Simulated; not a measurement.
**MgO (Fm-3m):B_Mg, thermodynamic levels from a 54-atom cell**

Wanted: the transition levels of a substitutional impurity in MgO (Fm-3m), from a cell of 54 host atoms with 1 Mg taken out and 1 B put in.

Calculated with an electronic-structure code; place-levels on r2SCAN runs: charge-transition levels and formation energies with image-charge correction and potential alignment at the atomic sites; PAW set soft_1.

The experiments to compare with:

“Electronic structure of alkaline earth and post-transition metal oxides” (2009, arxiv:0908.1581) quotes from earlier work for MgO, rocksalt (bulk crystal): band gap (literature experimental gap) 7.83 eV [Literature value based on experiment; other listed experimental values range from 7.7 to …].

**1. Set-up**

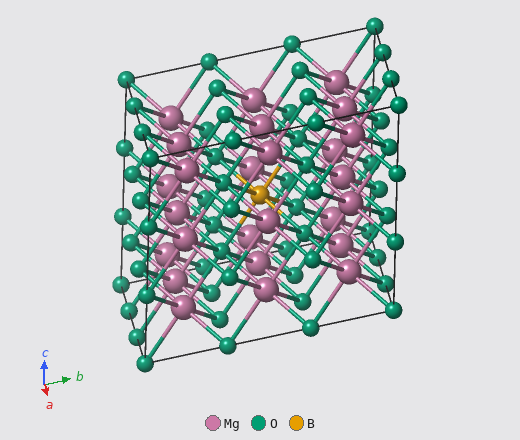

Start, viewed slightly off an axis; magnesium pink, oxygen teal, boron orange. Bonds to atoms that aren't drawn are left out. Some periodic images of atoms are drawn too.

The cell holds 54 atoms: 26 Mg, 27 O and 1 B. Its edges and angles: a = 8.925 Å, b = 8.925 Å, c = 8.925 Å, α = 60.0°, β = 60.0°, γ = 60.0°. It derives from MgO (space group Fm-3m). Nearest the centre at fractional (0.667, 0.667, 0.333): B51 at 0.00 Å, O28 at 2.10 Å, O44 at 2.10 Å, O32 at 2.10 Å, O34 at 2.10 Å, O46 at 2.10 Å, O50 at 2.10 Å, Mg9 at 2.98 Å.

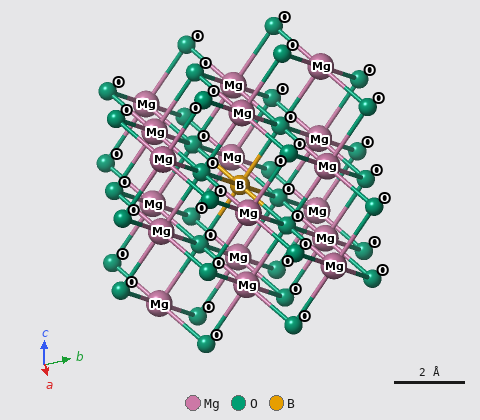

The atoms within 5 Å of the centre.

Structure file:

```xyz
54
Lattice="0.0000 6.3112 6.3112 6.3112 0.0000 6.3112 6.3112 6.3112 0.0000" Properties=species:S:1:pos:R:3 pbc="T T T"
Mg    0.0000    0.0000    0.0000
O     2.1037    2.1037    2.1037
Mg    2.1037    2.1037    0.0000
O     4.2075    4.2075    2.1037
Mg    4.2075    4.2075    0.0000
O     6.3112    6.3112    2.1037
Mg    2.1037    0.0000    2.1037
O     4.2075    2.1037    4.2075
Mg    4.2075    2.1037    2.1037
O     6.3112    4.2075    4.2075
Mg    6.3112    4.2075    2.1037
O     8.4150    6.3112    4.2075
Mg    4.2075    0.0000    4.2075
O     6.3112    2.1037    6.3112
Mg    6.3112    2.1037    4.2075
O     8.4150    4.2075    6.3112
Mg    8.4150    4.2075    4.2075
O    10.5187    6.3112    6.3112
Mg    0.0000    2.1037    2.1037
O     2.1037    4.2075    4.2075
Mg    2.1037    4.2075    2.1037
O     4.2075    6.3112    4.2075
Mg    4.2075    6.3112    2.1037
O     6.3112    8.4150    4.2075
Mg    2.1037    2.1037    4.2075
O     4.2075    4.2075    6.3112
Mg    4.2075    4.2075    4.2075
O     6.3112    6.3112    6.3112
Mg    6.3112    6.3112    4.2075
O     8.4150    8.4150    6.3112
Mg    4.2075    2.1037    6.3112
O     6.3112    4.2075    8.4150
Mg    6.3112    4.2075    6.3112
O     8.4150    6.3112    8.4150
Mg    8.4150    6.3112    6.3112
O    10.5187    8.4150    8.4150
Mg    0.0000    4.2075    4.2075
O     2.1037    6.3112    6.3112
Mg    2.1037    6.3112    4.2075
O     4.2075    8.4150    6.3112
Mg    4.2075    8.4150    4.2075
O     6.3112   10.5187    6.3112
Mg    2.1037    4.2075    6.3112
O     4.2075    6.3112    8.4150
Mg    4.2075    6.3112    6.3112
O     6.3112    8.4150    8.4150
Mg    6.3112    8.4150    6.3112
O     8.4150   10.5187    8.4150
Mg    4.2075    4.2075    8.4150
O     6.3112    6.3112   10.5187
B     6.3112    6.3112    8.4150
O     8.4150    8.4150   10.5187
Mg    8.4150    8.4150    8.4150
O    10.5187   10.5187   10.5187
```

Screening for the image-charge correction: ε∞ = 3.24, ε0 = 10.37, from a response run on this crystal (DFPT, PBEsol) at that run's own cell.

The cell's shortest repeat is 8.9 Å.

**2. The runs of each charge state**

Levels follow from differences of total energies between charge states, each relaxed by itself.

Each atom starts 0.05 Å or so off its site in a random direction: a symmetric start keeps its symmetry, and would miss off-centre moves and Jahn–Teller distortions. Forces are taken at one point at (¼, ¼, ¼). The cell holds 1 electron more than the neutral one, with a uniform background that keeps it neutral on the whole.

The sampling was tested on the host first: at the k-points planned (1x1x1 shifted 0.25 0.25 0.25) its energy lies 0.020 eV an atom from the dense-mesh value, under the bound of 0.02 eV set for this test; that bounds the host's error, not the defect's.

One of the inputs; charge, spin and start change from state to state.

qm1.relax/input.yaml reads:

```yaml
crystal:
  lattice:
    - [0.0, 2.10374764, 2.10374764]
    - [2.10374764, 0.0, 2.10374764]
    - [2.10374764, 2.10374764, 0.0]
  atoms:
    - { symbol: Mg, position: [0.0, 0.0, 0.0] }
    - { symbol: O, position: [0.5, 0.5, 0.5] }
  supercell: [3, 3, 3]
  defects: [{ substitution: { at: 50, symbol: B } }]
total_charge: -1
basis:
  ecutwfc: 500
  xc_grid: 2
hamiltonian:
  xc: r2scan
  pseudopotentials: { kind: paw, paw: { folder: soft_1 } }
kpoints:
  mp_grid: { grid: [1, 1, 1], shift: [0.25, 0.25, 0.25] }
scf:
  occupations: { method: fixed }
  max_iter: 80
output:
  forces: true
  charged_corrections: { epsilon: 3.24, static_epsilon: 10.37 }
relax:
  f_tol: 0.02
  max_steps: 80
  random_displacement: { amplitude: 0.05, seed: 9708 }
checkpoint:
  write: "../qm1.relax.run"
  compress: false
  write_wavefunctions: true
  write_every: 100000
```

Started as:

```
$ dft run input.yaml --threads 4 --pin off --max-ram 7536MiB --backend cpu --events-out ev --progress --plain --runs-dir out
```

The relaxed structure is kept and the sampling changed to a 2×2×2 shifted mesh.

The run of this state that the levels use, under r2SCAN:

qm1.point/input.yaml reads:

```yaml
crystal:
  checkpoint: "../qm1.relax.run"
  host: checkpoint
total_charge: -1
basis:
  ecutwfc: 500
  xc_grid: 2
hamiltonian:
  xc: r2scan
  pseudopotentials: { kind: paw, paw: { folder: soft_1 } }
kpoints:
  mp_grid: { grid: [2, 2, 2], shift: [0.5, 0.5, 0.5] }
scf:
  occupations: { method: fermi_dirac, width: 0.01 }
  max_iter: 80
output:
  forces: true
  eigenvalues: true
  charged_corrections:
    epsilon: 3.24
    static_epsilon: 10.37
    defect_position: [0.666667, 0.666667, 0.333333]
  eigenstates: { localisation: true }
  populations: true
  band_densities: [{ bands: [v1, v1] }, { bands: [c1, c1] }]
  write_density: true
  write_potential: true
  volumetric_format: npy
  elf: true
checkpoint:
  read: "../qm1.relax.run"
  write: "../qm1.point.run"
  compress: false
  write_wavefunctions: false
  write_every: 100000
```

Relaxations under r2SCAN at one point at (¼, ¼, ¼); times on 4 threads of Arm Neoverse V1, shared host:

```csv
charge,moment (μB),occupations,outcome,steps,largest displacement against the far atoms (Å),time
−1,0,fixed,converged,12,0.61,2.2 min
0,1,fixed,converged,12,0.69,5.1 min
+1,0,fixed,converged,13,0.92,2.3 min
```

Single points under r2SCAN at a 2×2×2 shifted mesh; times on 4 threads of Arm Neoverse V1, shared host:

```
charge  moment (μB)  occupations    outcome     time
    −1            0  fermi-dirac  converged     68 s
     0            1  fermi-dirac  converged  2.4 min
    +1            0  fermi-dirac  converged     61 s
```

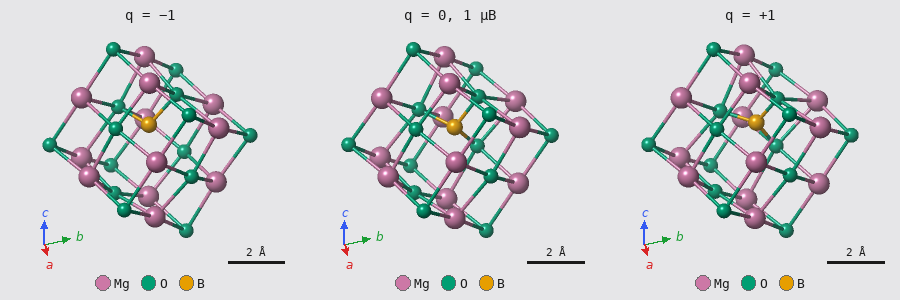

The structures near the centre after relaxation with r2SCAN, by charge.

Distances (Å) from B51 to the nearest atoms after relaxation with r2SCAN:

```
charge  moment (μB)      1.      2.      3.       4.       5.       6.
    −1            0  O 1.53  O 1.53  O 2.41   O 2.41  Mg 2.53  Mg 2.76
     0            1  O 1.54  O 1.54  O 1.54  Mg 2.55  Mg 2.55  Mg 2.55
    +1            0  O 1.40  O 1.40  O 1.41  Mg 2.44  Mg 2.44  Mg 2.44
```

**3. place-levels, r2SCAN**

A charged cell interacts with its images and the background, and its potential has another zero than the host's. place-levels removes the first by a point-charge model, screened by the static dielectric constant since the ions have relaxed around the charge, and the second by comparing potentials at atoms far from the defect.

The host is a run of the defect-free crystal in the same cutoffs, grids and k-points, so that basis and sampling errors cancel in part in the differences. The host is run in a cell of 2 atoms on a matching mesh. Its band edges are searched through the zone by a band path, so the gap is smaller than, or equal to, that on the mesh. Chemical potentials are energies per atom of Mg (hcp) and B (alpha-rhombohedral (B12)), run with the same functional and cutoff.

levels.point.yaml reads:

```yaml
host:
  run: host.point.run
states: [qm1.point.run, q0_M1.point.run, qp1.point.run]
geometry_from:
  qm1.point.run: qm1.relax.run
  q0_M1.point.run: q0_M1.relax.run
  qp1.point.run: qp1.relax.run
chemical_potentials:
  Mg:
    energy: -1926.407918
    dataset: "<sha256 of the dataset>"
  B:
    energy: -156.554104
    dataset: <sha256 of the dataset>
epsilon: 3.24
static_epsilon: 10.37
vertical:
  - { from: qm1.point.run, to: qm1.point_neutral.run }
  - { from: qp1.point.run, to: qp1.point_neutral.run }
```

Started as:

```
$ dft place-levels levels.point.yaml -- --threads 4 --pin off --max-ram 7536MiB
```

Numbers of over 12 decimals in the logs are rounded to 6 here.

Log:

```text
[... repeated set-up lines and file paths are left out, and long positions are rounded to six places ...]
(+1/0) 4.794 eV above the valence edge, 0.883 eV under the conduction edge
(0/-1) 5.860 eV above the valence edge, in the conduction band
formation energy of charge +1: +1.181 eV with the Fermi level at the valence edge
formation energy of charge 0: +5.976 eV with the Fermi level at the valence edge
formation energy of charge -1: +11.836 eV with the Fermi level at the valence edge
vertical -1 to 0: no energy, since no alignment is typed
  the change from vertical[0].from (qm1.point.run) to vertical[0].to (qm1.point_neutral.run): by its potential at epsilon 3.24 it stands at 0.652 0.666 0.348, with an rms radius of about 1.6 Å (1.0 0.8 1.0 Å across the planes of the cell's vectors); [...]
vertical +1 to 0: no energy, since no alignment is typed
  the change from vertical[1].from (qp1.point.run) to vertical[1].to (qp1.point_neutral.run): by its potential at epsilon 3.24 it stands at 0.519 0.716 0.383, with an rms radius of about 2.4 Å (1.3 1.4 1.4 Å across the planes of the cell's vectors); [...]
  edges by r2scan, gap 5.678 eV; the host is sampled to repeats of 17.85 Å
  the defect's cells are sampled to repeats of 17.85 Å, like sampling
  charge +1: -65691.3590 eV with its correction of +0.066 eV, at epsilon 10.37, aligned at sites: -0.1865 eV, mean over 21 atomic sites at or beyond 4.46 Å from the defect at [0.6667, 0.6667, 0.3333], with -0.000000 for the charge's moments and without [...]
  charge 0: +0.000 eV for its dipole among its images, +0.502 omitted
  charge -1: -65665.3356 eV with its correction of +0.417 eV, at epsilon 10.37, aligned at sites: -0.1647 eV, mean over 21 atomic sites at or beyond 4.46 Å from the defect at [0.6667, 0.6667, 0.3333], with -0.000000 for the charge's moments and without [...]
  of states[2] (qp1.point.run): it parts from the run at its places by a charge that spreads by about 1.4 Å along one vector (1.3 Å or more is wide), by its potential at epsilon 3.24, taken for that of held ions (one typed too small widens it), where the cell [...]
  of states[1] (q0_M1.point.run): its alignment with the host at atomic sites is doubtful: the cell is too small to show whether the defect's potential has decayed: take a larger one; [...]
  of states[0] (qm1.point.run): its alignment with the host at atomic sites is doubtful: the cell is too small to show whether the defect's potential has decayed: take a larger one; [...]
  of vertical[0].to (qm1.point_neutral.run): stability_check_not_made
  of vertical[1].from (qp1.point.run): it parts from the run at its places by a charge that spreads by about 1.4 Å along one vector (1.3 Å or more is wide), by its potential at epsilon 3.24, taken for that of held ions (one typed too small widens it), where [...]
  of vertical[1].to (qp1.point_neutral.run): its moments are held at its close (magnetization.spin_locking), by a field of 0.216 eV a Bohr magneton, and its energy and levels are of the state that this holds: a run that lets them go can end lower; [...]
```

Elapsed: 0.34 s, on 4 threads of Arm Neoverse V1, shared host.

Levels between the charges placed, in eV above the valence top:

|  | gap (eV) | (+1/0) | (0/−1) |
| --- | --- | --- | --- |
| r2SCAN | 5.68 | 4.79 | 5.86 |

Corrections by state:

```csv
charge,moment (μB),image terms and alignment (eV),band filling (eV),ε used,"over the lowest of its charge, as the program ranks them, band filling apart (eV)"
+1,0.0,0.066,-,10.37,0.000
0,1.0,0.000,-,-,0.000
−1,0.0,0.417,-,10.37,0.000
```

The charged structures listed were also run neutral, and place-levels reads from each pair, by the potential or the spins, how wide the charge is by which they differ; that can be the carrier of either run.

```
charge  rms radius (Å)  spread where it is widest against the cell (Å)  wide from (Å)  reading
    +1             2.4                                            1.44           1.26     wide
    −1             1.6                                            0.95           1.26   narrow
```

The neutral runs of these pairs need not share the spin of the lowest neutral state, and very wide values only mean spread over the cell.

From the program's caveats on the states, each cut to its opening words:

- charge +1: it parts from the run at its places by a charge that spreads by about 1.4 Å along one vector (1.3 Å or more is wide), by its potential at epsilon 3.24, taken [...]
- charge +1, 0 (1 μB), −1: its alignment with the host at atomic sites is doubtful: the cell is too small to show whether the defect's potential has decayed: take a larger one
- charge +1: the far atoms show a dipole or second moment of the defect's charge, for which the correction takes or leaves out 0.442 eV: further moments aren't read, and [...]
- charge 0 (1 μB): the far atoms show a dipole or second moment of the defect's charge, for which the correction takes or leaves out 0.502 eV: further moments aren't read, and [...]
- charge 0 (1 μB): flagged: stability check not made
- charge −1: the far atoms show a dipole or second moment of the defect's charge, for which the correction takes or leaves out 0.357 eV: further moments aren't read, and [...]

The host's formation energy from the elements is -2.963 eV per atom; it sets how far the chemical potentials can move.

Limit set by the element alone; other compounds of these elements are not counted. Chemical potentials from the elements' reference states: Mg 0.00 eV, O -5.93 eV, B 0.00 eV. Formation energy by charge state (Mg-rich; gap 5.68 eV):

```csv
charge,at valence top (eV),at conduction bottom (eV),correction included (eV)
+1,1.18,6.86,0.07
0,5.98,5.98,0.00
−1,11.84,6.16,0.42
```

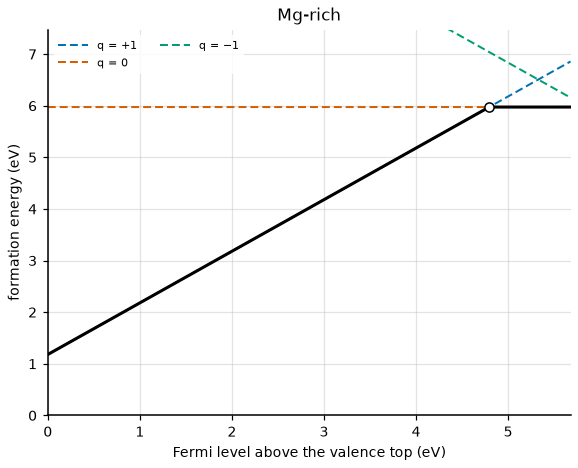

Formation energy against Fermi level; the thick line follows the lowest charge state and circles mark the transition levels.

Limit set by the element alone; other compounds of these elements are not counted. Chemical potentials from the elements' reference states: O 0.00 eV, Mg -5.93 eV, B 0.00 eV. Formation energies (O-rich), with the Fermi level at the valence top and at the conduction bottom (gap 5.68 eV):

| charge | at valence top (eV) | at conduction bottom (eV) | correction included (eV) |
| --- | --- | --- | --- |
| +1 | -4.74 | 0.93 | 0.07 |
| 0 | 0.05 | 0.05 | 0.00 |
| −1 | 5.91 | 0.23 | 0.42 |

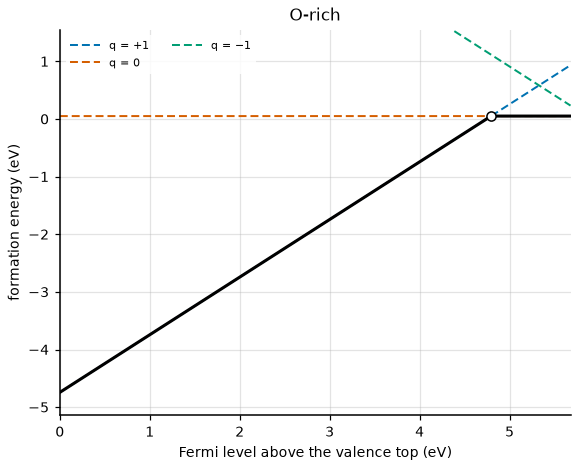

Formation energy against Fermi level; the thick line follows the lowest charge state and circles mark the transition levels.

Charge transition levels, in eV, zero at the valence-band top of the host:

|  | conduction bottom | valence top |
| --- | --- | --- |
| B_Mg | 5.68 | 0.00 |

```
       level  energy (eV)
B_Mg  (+1/0)         4.79
B_Mg  (0/−1)         5.86
```

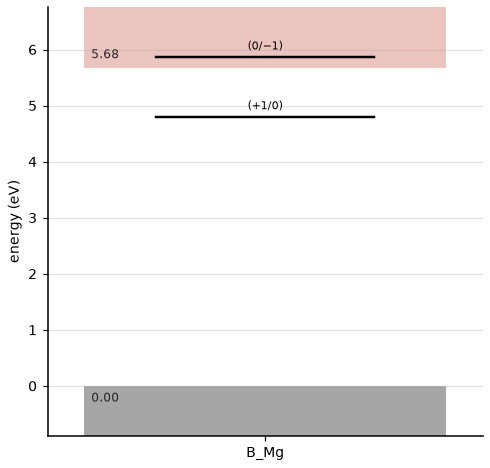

Charge transition levels. Shaded: valence and conduction bands.

**4. Effect of the sampling**

The relaxations' own energies give the levels at their sampling, for comparison.

levels.relax_mesh.yaml reads:

```yaml
host:
  run: host.relax.run
states: [qm1.relax.run, q0_M1.relax.run, qp1.relax.run]
chemical_potentials:
  Mg:
    energy: -1926.407918
    dataset: "<sha256 of the dataset>"
  B:
    energy: -156.554104
    dataset: <sha256 of the dataset>
```

Started as:

```
$ dft place-levels levels.relax_mesh.yaml -- --threads 4 --pin off --max-ram 7536MiB
```

Log:

```text
(+1/0) 4.714 eV above the valence edge, 0.945 eV under the conduction edge
(0/-1) 5.661 eV above the valence edge, in the conduction band
formation energy of charge +1: +1.125 eV with the Fermi level at the valence edge
formation energy of charge 0: +5.839 eV with the Fermi level at the valence edge
formation energy of charge -1: +11.500 eV with the Fermi level at the valence edge
  edges by r2scan, gap 5.659 eV; the host is sampled to repeats of 8.93 Å
[... the lines on each state left out ...]
```

Elapsed: 0.12 s, on 4 threads.

Levels between neighbouring charges, in eV above the valence top:

```
                        gap (eV)  (+1/0)  (0/−1)
one point at (¼, ¼, ¼)      5.66    4.71    5.66
  a 2×2×2 shifted mesh      5.68    4.79    5.86
```

Going from one point at (¼, ¼, ¼) to a 2×2×2 shifted mesh moves the levels that carry no band-filling term by up to 0.20 eV and formation energies against the elements by up to 0.34 eV.

**5. What came out**

| Property | Result |
| --- | --- |
| gap of the host | 5.68 eV (r2SCAN) |
| level (plus 1/0) | 4.79 eV above the valence top |
| level (0/minus 1) | 5.86 eV above the valence top, past the conduction bottom |
| lowest of the charges placed, just above the valence top (0.02 eV) | +1 |
| lowest of the charges placed, just below the conduction bottom (0.02 eV) | 0 |
| lowest formation energy at mid-gap of the charges run, Mg-rich | 4.02 eV |
| lowest formation energy at mid-gap of the charges run, O-rich | -1.90 eV |

Of the charges placed (−1, 0 and +1), the lowest changes at 4.79 eV (+1/0) above the valence top, in a gap of 5.68 eV. Charges above +1 were not placed, so these runs say nothing of levels that involve them. States placed: +1 at 0 μB; 0 at 1 μB; −1 at 0 μB. Other spin states or structures, where not listed, weren't placed. At charge +1 the atom put in ends up to 0.9 Å from its starting place, so the name tells the start alone and the levels can join different sites. B is taken at its element; compounds, which aren't counted here, bound the chemical potentials and would shift these formation energies. Going from one point at (¼, ¼, ¼) to a 2×2×2 shifted mesh moves the levels that carry no band-filling term by up to 0.20 eV and formation energies against the elements by up to 0.34 eV. The program doubts the alignment of potentials for at least one state, a sign that the cell is small. Limits: the images are only 8.9 Å apart; r2SCAN makes the gap too small and tends to spread out bound carriers; where a gas molecule sets a chemical potential or the host's formation energy, its binding is uncorrected; force components of up to 0.41 eV/Å remain in a run at the final settings.

Calculation against experiment:

| quantity | measured | r2SCAN |
| --- | --- | --- |
| band gap (least gap of the host) (eV) | 7.83 | 5.68 (-2.15 eV) |

Measured values from arxiv:0908.1581 (2009).

Verdict: The band gap is off by -2.15 eV: a clear miss. Local and semilocal functionals usually give gaps below the measured ones. Zero-point and thermal motion shift the measured gap.

[Logs are printed without paths, hosts, clocks, repeated set-up lines and the standing remarks that a program may print on its own settings, such as how far it seeks lower states.]

[Hosts, paths, dates, database ids (printed as entryN), source tags and the programs' standing remarks are cut or masked in the printed files.]

[Where a table of states has a column of steps, it counts the stored structures, which are thinned; the runs took as many ionic steps or more.]

[A defect's name tells the site on which it was built; relaxed atoms can leave that site.]

[For some hosts the program warned that the k-mesh of the response run may be too coarse for force constants and the static dielectric constant; such warnings are not shown here.]
